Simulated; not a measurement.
# BH4 (doublet): from Hartree-Fock to the top rungs at distance H1–H2 along a hydrogen transfer = 0.962 Å, cc-pVDZ, part 2 of 2

Gaussian basis; cc-pVDZ, core rule «outside noble gas», up to 1 orbitals frozen.

## 13. CASSCF and MRCISD+Q, 7 electrons in 8 orbitals

File in.yaml:

```yaml
crystal:
  periodic: [false, false, false]
  atoms:
    - {symbol: H, position_ang: [-2.226658, 0.000000, 0.000000]}
    - {symbol: H, position_ang: [-1.264658, 0.000000, 0.000000]}
    - {symbol: B, position_ang: [0.194342, 0.000000, 0.000000]}
    - {symbol: H, position_ang: [0.703415, 0.000000, 1.077008]}
    - {symbol: H, position_ang: [0.703416, 0.000000, -1.077008]}
basis:
  gaussian: {orbitals: cc-pVDZ}
magnetization: {spin_polarized: false, initial_magnetization: 1}
correlation: {method: fic_mrcisd_q, electrons: outside_noble_gas, active_space: {window: {electrons: 7, orbitals: 8}, shells: [{species: B, l: s, shell: 2}, {species: B, l: p, shell: 2}, {species: H, l: s, shell: 1}]}}
```

Run with:

```bash
dft run in.yaml --threads 1 --pin off --events-out ev --progress --plain --max-ram 4096MiB --backend cpu
```

The log of the run, shortened:

```text
Functional definition: HF
  name "HF"
  cite "Fock, Z. Phys. 61, 126 (1930) doi:10.1007/BF01340294"
  parent pbe
[...]
596 factors; integrals over basis functions are off by at most 2.4e-7 eV
[...]
mean field -730.49185092 eV, -26.8450803763 hartree, gradient 7.8e-7 eV, S^2 0.750000; 3 other end points of the search recorded, 0 dependent functions left out
reference -730.49185092 eV, -26.8450803763 hartree; 5, 4 occupied and 29, 30 virtual orbitals, 596 factors
state -732.14428616 eV, -26.9058062511 hartree
contracted CI cycle   1: correlation 0.00000000 eV, 0.0000000000 hartree, residual 1.18e1 eV
contracted CI cycle   2: correlation -1.99841305 eV, -0.0734403251 hartree, residual 2.58e0 eV
contracted CI cycle   3: correlation -2.09165801 eV, -0.0768670142 hartree, residual 5.39e-1 eV
contracted CI cycle   4: correlation -2.09573842 eV, -0.0770169665 hartree, residual 1.24e-1 eV
contracted CI cycle   5: correlation -2.09594340 eV, -0.0770244993 hartree, residual 2.80e-2 eV
contracted CI cycle   6: correlation -2.09595356 eV, -0.0770248728 hartree, residual 6.28e-3 eV
contracted CI cycle   7: correlation -2.09595407 eV, -0.0770248914 hartree, residual 1.40e-3 eV
contracted CI cycle   8: correlation -2.09595410 eV, -0.0770248924 hartree, residual 3.34e-4 eV
state -732.14428616 eV, -26.9058062511 hartree; corrected -734.31935295 eV, -26.9857384814 hartree
Total energy: -734.31935295 eV, -26.9857384814 hartree
Checks for a lower state left out: starts, orbital_swaps
```

It took 2.8 s on 1 thread of AMD EPYC 7R13, shared host.

From the report: 990 determinants; active occupations 1.98, 1.98, 1.97, 1.00, 0.03, 0.02, 0.02, 0.01.

## 14. CASSCF and NEVPT2, 7 electrons in 8 orbitals

Changes to in.yaml since step 13:

```diff
@@ -11,2 +11,2 @@
 magnetization: {spin_polarized: false, initial_magnetization: 1}
-correlation: {method: fic_mrcisd_q, electrons: outside_noble_gas, active_space: {window: {electrons: 7, orbitals: 8}, shells: [{species: B, l: s, shell: 2}, {species: B, l: p, shell: 2}, {species: H, l: s, shell: 1}]}}
+correlation: {method: sc_nevpt2, electrons: outside_noble_gas, active_space: {window: {electrons: 7, orbitals: 8}, shells: [{species: B, l: s, shell: 2}, {species: B, l: p, shell: 2}, {species: H, l: s, shell: 1}]}}
```

The command is unchanged.

The log of the run:

```text
Functional definition: HF
  name "HF"
  cite "Fock, Z. Phys. 61, 126 (1930) doi:10.1007/BF01340294"
  parent pbe
  exchange = exact_x
  correlation = 0
596 factors; integrals over basis functions are off by at most 2.4e-7 eV
mean field evaluation 1: about -729.8467 eV, gradient 9.5e0 eV
mean field evaluation 2: about -729.8465 eV, gradient 9.5e0 eV
mean field evaluation 4: about -730.4815 eV, gradient 7.5e-1 eV
mean field evaluation 8: about -730.4919 eV, gradient 2.9e-6 eV
mean field evaluation 16: about -729.2878 eV, gradient 2.7e-6 eV
mean field -730.49185092 eV, -26.8450803763 hartree, gradient 7.8e-7 eV, S^2 0.750000; 3 other end points of the search recorded, 0 dependent functions left out
reference -730.49185092 eV, -26.8450803763 hartree; 5, 4 occupied and 29, 30 virtual orbitals, 596 factors
state -732.14428616 eV, -26.9058062511 hartree
state -732.14428616 eV, -26.9058062511 hartree; corrected -733.71228619 eV, -26.9634291894 hartree
Total energy: -733.71228619 eV, -26.9634291894 hartree
Checks for a lower state left out: starts, orbital_swaps
```

Run time: 2 s. Hardware: 1 thread of AMD EPYC 7R13, shared host.

From the report: 990 determinants; active occupations 1.98, 1.98, 1.97, 1.00, 0.03, 0.02, 0.02, 0.01.

## 15. Full CI

Changes to in.yaml since step 14:

```diff
@@ -11,2 +11,2 @@
 magnetization: {spin_polarized: false, initial_magnetization: 1}
-correlation: {method: sc_nevpt2, electrons: outside_noble_gas, active_space: {window: {electrons: 7, orbitals: 8}, shells: [{species: B, l: s, shell: 2}, {species: B, l: p, shell: 2}, {species: H, l: s, shell: 1}]}}
+correlation: {method: fci, electrons: outside_noble_gas}
```

Run with:

```bash
dft run in.yaml --threads 2 --pin off --events-out ev --progress --plain --max-ram 24576MiB --backend cuda --devices 0, --max-vram 18GiB
```

The log of the run, shortened:

```text
Functional definition: HF
  name "HF"
  cite "Fock, Z. Phys. 61, 126 (1930) doi:10.1007/BF01340294"
  parent pbe
[...]
596 factors; integrals over basis functions are off by at most 2.4e-7 eV
[...]
mean field -730.49185092 eV, -26.8450803763 hartree, gradient 7.8e-7 eV, S^2 0.750000; 3 other end points of the search recorded, 0 dependent functions left out
determinant -730.49185092 eV, -26.8450803763 hartree, with singles and doubles -734.25057684 eV, -26.9832110058 hartree
determinant -729.28780642 eV, -26.8008325568 hartree, with singles and doubles -733.22011604 eV, -26.9453422702 hartree
1 core orbitals not correlated: weight in the atoms' cores, before any rotation towards them, 1.000 or more for the frozen orbitals, at most 0.000 for the correlated occupied ones
reference -730.49185092 eV, -26.8450803763 hartree; 4, 3 occupied and 29, 30 virtual orbitals, 596 factors
state -734.32729566 eV, -26.9860303706 hartree
Total energy: -734.32729566 eV, -26.9860303706 hartree
```

It took 25 s on 1 × H100 (card shared with other runs) with 2 threads of AMD EPYC 7R13, shared host; peak host memory 0.9 GiB.

From the report: 55,991,320 determinants, symmetry A1.

## 16. Natural occupations

Natural occupations of the FCI state about the gap (report; correlated orbitals 1 to 10): 1.960, 1.957, 1.950, 0.992, 0.029, 0.020, 0.018, 0.017, 0.009, 0.009. The count of effectively unpaired electrons, Σ n²(2 − n)², is 1.03; a single determinant of this spin has 1.

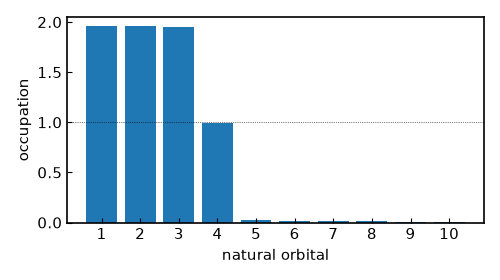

Natural occupations of the FCI state.

## 17. The ladder

The yardstick is full CI for this spin, exact in this basis with these frozen cores. Rows without a time come out of other runs: HF, MP2 and CCSD of CCSD(T), CCSDT of CCSDT(Q), CASSCF and MRCISD of the multireference runs.

Differences are taken before rounding.

```
          method  energy from the lowest RHF (meV)  from FCI (meV)        time
             RHF                               0.0         +3835.4            
             UHF                            -240.9         +3594.6            
            RMP2                           -2999.9          +835.5            
            UMP2                           -2971.8          +863.6            
            CISD                           -3612.9          +222.6       0.6 s
           RCCSD                           -3758.9           +76.6            
           UCCSD                           -3763.0           +72.5            
        RCCSD(T)                           -3819.0           +16.5       0.7 s
        UCCSD(T)                           -3818.6           +16.9       0.7 s
         BCCD(T)                           -3818.7           +16.8      0.91 s
          RCCSDT                           -3833.5            +2.0            
          UCCSDT                           -3833.7            +1.8            
       RCCSDT(Q)                           -3835.0            +0.4       4.5 s
       UCCSDT(Q)                           -3835.1            +0.3       4.2 s
         RCCSDTQ                           -3835.4            +0.1  19 s (GPU)
         UCCSDTQ                           -3835.5             0.0  30 s (GPU)
     CASSCF pair                            -672.5         +3162.9            
     NEVPT2 pair                           -3061.2          +774.2      0.39 s
  CASSCF valence                           -1652.4         +2183.0            
  NEVPT2 valence                           -3220.4          +615.0         2 s
  MRCISD valence                           -3748.4           +87.1            
MRCISD+Q valence                           -3827.5            +7.9       2.8 s
             FCI                           -3835.4               0  25 s (GPU)
```

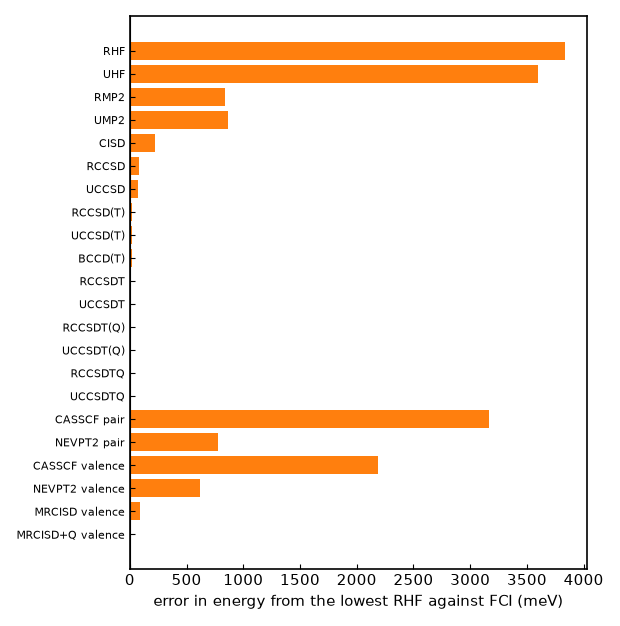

Deviations from FCI, method by method.

Some runs used a GPU and others CPU threads alone; cost is compared among the CPU runs only.

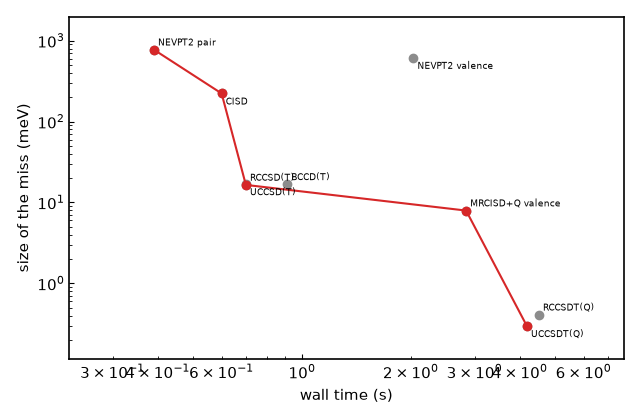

Miss against cost. Red marks the levels that no quicker level drawn beats. Times are from a shared host.

Not comparable, so not listed: CASSCF and MRCISD+Q, 3 electrons in 3 orbitals (they don't share determinant, frozen orbitals or solution with the rows shown, or repeat one).

## 18. What came out

What follows sums up all 2 parts.

| quantity | value |
| --- | --- |
| FCI below the RHF energy | -3.8354 eV |
| RMP2 from FCI | +835.5 meV |
| UMP2 from FCI | +863.6 meV |
| RCCSD from FCI | +76.6 meV |
| RCCSD(T) from FCI | +16.5 meV |
| UCCSD(T) from FCI | +16.9 meV |
| RCCSDT(Q) from FCI | +0.4 meV |
| UCCSDT(Q) from FCI | +0.3 meV |
| NEVPT2 pair from FCI | +774.2 meV |
| NEVPT2 valence from FCI | +615.0 meV |
| MRCISD+Q valence from FCI | +7.9 meV |
| levels within 1 kcal/mol (43 meV) | RCCSD(T), UCCSD(T), BCCD(T), RCCSDT, UCCSDT, RCCSDT(Q), UCCSDT(Q), RCCSDTQ, UCCSDTQ, MRCISD+Q valence |
| T1 diagnostic | 0.022 |
| effectively unpaired electrons | 1.03 |

RCCSD(T) lands +16.5 meV from the yardstick (0.4 % of the correlation energy). One determinant dominates. Of the multireference levels listed MRCISD+Q valence comes nearest in total energy (+7.9 meV), which doesn't show that its space is the better one. These misses are within one basis, not against nature; the frozen cores of restricted and unrestricted runs differ, which can shift their rows.

UCCSDT(Q) reaches 0.3 meV from the reference in 4.2 s; the quickest level in the cost chart, NEVPT2 pair, takes 0.39 s and misses by 774.2 meV.
